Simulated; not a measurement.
# A hop: V_Ba in BaMgF₄

A Ba vacancy in BaMgF₄ (Cmc2₁), in a supercell of 48 atoms with charge −2. A path for a Ba atom between two relaxed sites was found by the nudged elastic band method with three images, the highest of which climbs to the saddle (r²SCAN). Points are images; the line only guides the eye.

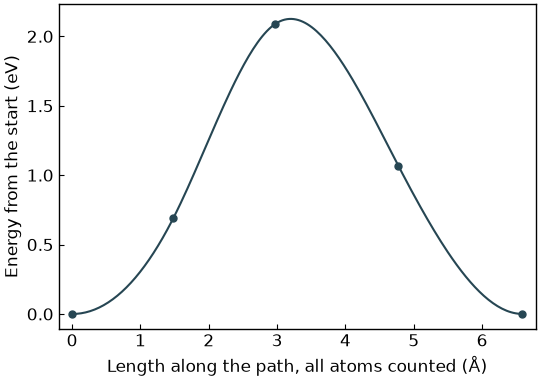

The barrier is 2.09 eV, the same both ways to within 0.01 eV. At the highest image the moving Ba atom is 2.34 Å from its nearest neighbour, an F atom, against 2.60 Å at the start. With an assumed attempt frequency of 10¹³ per second, that means about 0.72 hops per second at 800 K. No image-charge correction is applied; it largely cancels along a path at fixed charge. The host's structure is taken as given; whether BaMgF₄ has it at room conditions isn't tested.

Values given without a source come from calculations.

Run time: 11 min on 4 threads of Arm Neoverse V1, shared host (nudged elastic band, r2SCAN, Ba7Mg8F32, 47 atoms, charge -2, k-mesh 1×1×1, cutoff 500 eV).
